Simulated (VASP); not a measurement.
# Electronic density of states of Pb

Lead (Pb) in the cubic space group Fm3̄m; a = 4.950 Å. Computed with LDA and spin–orbit coupling in VASP (12 × 12 × 12 k-points). Zero is the Fermi level.

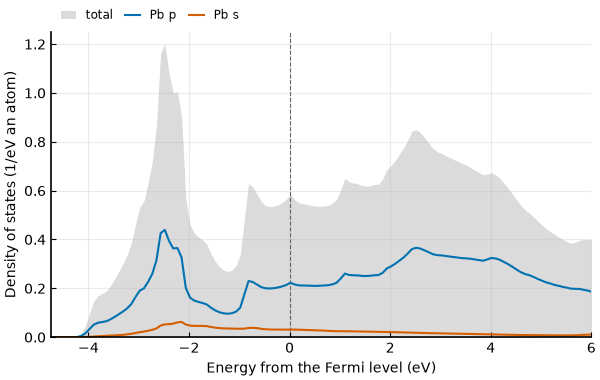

At the Fermi level there are 0.58 states per eV and atom. By $\gamma = \pi^2 k_B^2 N(E_F)/3$ this means an electronic heat capacity of 1.4 mJ/(mol K²) times the temperature, before electron–phonon coupling raises it. The filled states reach without a break from zero down to about −4.1 eV and hold 2 electrons an atom. The run's other 12 electrons an atom lie deeper. The curves by orbital count only what lies inside spheres round the atoms.

Run time: 39 s on 2 MPI ranks of AMD EPYC 7R43 (Zen 3), shared host (VASP, SCF and DOS, LDA, spin-orbit, Pb, 1 atom, k-mesh 12×12×12, cutoff 400 eV).
